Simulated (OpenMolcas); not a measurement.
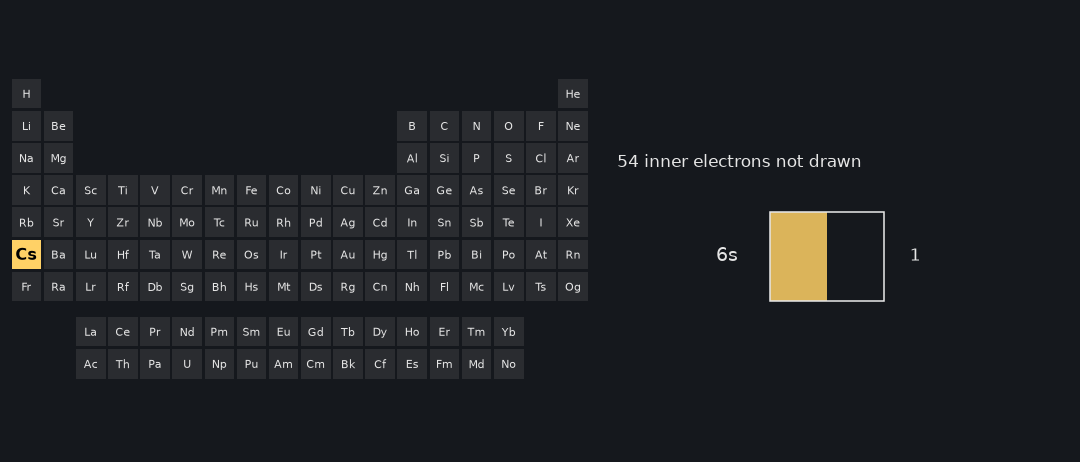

Fig. 1: Left, the place of caesium in the periodic table; right, the outer shells of the leading configuration of the lowest level: a box for each of the 2l + 1 orbitals, shaded by the share of the shell that is filled, with the electron count at the right.

## Run report: Cs, multiconfigurational calculation

System: Cs.
Method: state-averaged XMS-CASPT2, IPEA shift 0.6, closed shells 5s 5p correlated, active space 1 electron in the shells 6s 6p, basis ANO-R2, X2C scalar Hamiltonian, spin-orbit coupling by RASSI with atomic mean-field integrals (OpenMolcas).

## Input
```
&GATEWAY
Coord
1

Cs 0.0 0.0 0.0
Basis=ANO-R2
Group=XYZ
NoMove
AngMom=0.0 0.0 0.0
AMFI
&SEWARD
&RASSCF
FileOrb=start.orb
Symmetry=1
Spin=2
nActEl=1 0 0
Inactive=15 12
Ras2=1 3
CIRoot=1 1 1
SDav=1
CIMx=300
Iter=120 100
PrWF=0.3
OrbListing=Nothing
MaxOrb=0
Atom
>>> COPY $Project.JobIph JOB001
&RASSCF
FileOrb=start.orb
Symmetry=2
Spin=2
nActEl=1 0 0
Inactive=15 12
Ras2=1 3
CIRoot=3 3 1
SDav=3
CIMx=300
Iter=120 100
PrWF=0.3
OrbListing=Nothing
MaxOrb=0
Atom
>>> COPY $Project.JobIph JOB002
&RASSI
NrOfJobIphs=2 1 3
1
1 2 3
IphNames
JOB001
JOB002
EJob
SpinOrbit
DIPRint=1.0
SOCoupling=1000.0
Subsets=2
MEES
Property=10
'ANGMOM' 1 'ANGMOM' 2 'ANGMOM' 3 'MLTPL  1' 1 'MLTPL  1' 2 'MLTPL  1' 3
'AMFI' 1 'AMFI' 2 'AMFI' 3 'MLTPL  2' 6
SOProperty=3
'ANGMOM' 1 'ANGMOM' 2 'ANGMOM' 3
>>> COPY JOB001 $Project.JobIph
&CASPT2
Multistate=1 1
Frozen=14 9
IPEA=0.6
MaxIter=60
WThr=0.0 0.3 0.05
PrWF=0.5
NoMix
>>> COPY JOB002 $Project.JobIph
&CASPT2
XMultistate=3 1 2 3
Frozen=14 9
IPEA=0.6
MaxIter=60
WThr=0.0 0.3 0.05
PrWF=0.5
NoMix
```

The file start.orb holds starting orbitals from an earlier step. A driver script formed the levels outside the program, from RASSI's spin-orbit matrix and the CASPT2 energies (for multi-state variants, the effective Hamiltonian), averaged over the components of each term or state. The log and the time are those of the CASPT2 step.

Hardware: 1 thread of Arm Neoverse V1, 24 GiB of memory available, shared host.

Command:
```bash
OMP_NUM_THREADS=1 MOLCAS_MEM=2252 MOLCAS_PROJECT=a pymolcas a.inp > a.log  # once for each step of the input, in one work folder
```

## Output (extracts)
```
--- CASPT2 ---
Orbital specifications:
      -----------------------

      Symmetry species                           1   2
                                                ag  au
      Frozen orbitals                           14   9
      Inactive orbitals                          1   3
      Active orbitals                            1   3
      Secondary orbitals                        20  10
      Deleted orbitals                           0   0
      Number of basis functions                 36  25
Type of calculation                        SS-CASPT2
      Fock operator                              state-specific
      IPEA shift                                 0.60
      Real shift                                 0.00
      Imaginary shift                            0.00
      The input orbitals will be transformed to quasi-canonical
Reference energy:       -7783.1286689010
      E2 (Non-variational):      -0.1713570616
      E2 (Variational):          -0.1713570802
      Total energy:           -7783.3000259812
      Residual norm:              0.0000003541
      Reference weight:           0.94171
      Contributions to the CASPT2 correlation energy
      Active & Virtual Only:          0.0000000000
      One Inactive Excited:          -0.0092700626
      Two Inactive Excited:          -0.1620869989
::    CASPT2 Root  1     Total energy:  -7783.30002598
--- CASPT2 ---
Orbital specifications:
      -----------------------

      Symmetry species                           1   2
                                                ag  au
      Frozen orbitals                           14   9
      Inactive orbitals                          1   3
      Active orbitals                            1   3
      Secondary orbitals                        20  10
      Deleted orbitals                           0   0
      Number of basis functions                 36  25
Type of calculation                        XMS-CASPT2
      Fock operator                              state-average
      IPEA shift                                 0.60
      Real shift                                 0.00
      Imaginary shift                            0.00
      The input orbitals will be transformed to quasi-canonical
      The input states will be rotated to diagonalize the Fock operator
Reference energy:       -7783.0480242950
      E2 (Non-variational):      -0.1671035967
      E2 (Variational):          -0.1671036044
      Total energy:           -7783.2151278995
      Residual norm:              0.0000001684
      Reference weight:           0.94376
      Contributions to the CASPT2 correlation energy
      Active & Virtual Only:          0.0000000000
      One Inactive Excited:          -0.0056913272
      Two Inactive Excited:          -0.1614122695
Reference energy:       -7783.0480242950
      E2 (Non-variational):      -0.1671152897
      E2 (Variational):          -0.1671152975
      Total energy:           -7783.2151395925
      Residual norm:              0.0000001683
      Reference weight:           0.94376
      Contributions to the CASPT2 correlation energy
      Active & Virtual Only:          0.0000000000
      One Inactive Excited:          -0.0056910117
      Two Inactive Excited:          -0.1614242780
::    XMS-CASPT2 Root  1     Total energy:  -7783.21513959
::    XMS-CASPT2 Root  2     Total energy:  -7783.21512818
::    XMS-CASPT2 Root  3     Total energy:  -7783.21512790
```

## Spin-orbit levels, grouped by J and assigned

```csv
Configuration,Level,E (eV),LS purity (%),Landé g
6s,²S₁/₂,0,100,2.002
6p,²P°₁/₂,2.232,100,0.666
6p,²P°₃/₂,2.349,100,1.334
```

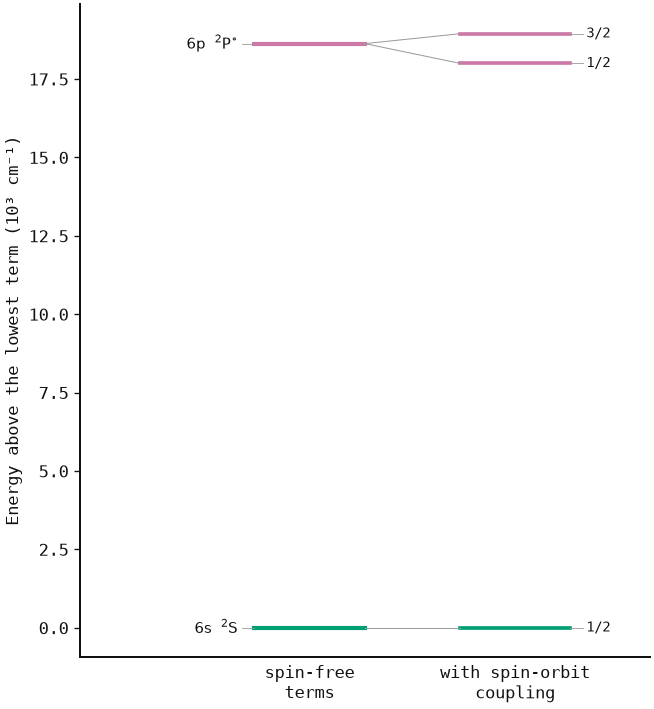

Fig. 2: Terms of neutral caesium without and with spin-orbit coupling; numbers at the right are J. 6s ²S (at 0) gives the one level J = 1/2; 6p ²P° (at 18,600 cm⁻¹) splits over 944 cm⁻¹ into J = 1/2, 3/2 from the bottom up (normal). The ground level lies 0 below the lowest term.

## Results in brief

- outcome: converged
- lowest level: 6s ²S₁/₂
- first excited level: 6p ²P°₁/₂, 18,003 cm⁻¹ (measured: 11,178)
- energy of the lowest spin-free term: −7783.30003 hartree
- energy of the lowest spin-orbit level: −7783.30003 hartree
- CASPT2 correlation energy: −0.1714 hartree
- largest spread among components of a term: 2.6 cm⁻¹
- lowest reference weight: 0.942
- wall time: 0.78 s

## Notes

Against measured levels the run misses widely: 6p1 2P* J = 3/2 comes out at 18,947 cm⁻¹ where 11,732 cm⁻¹ is measured.
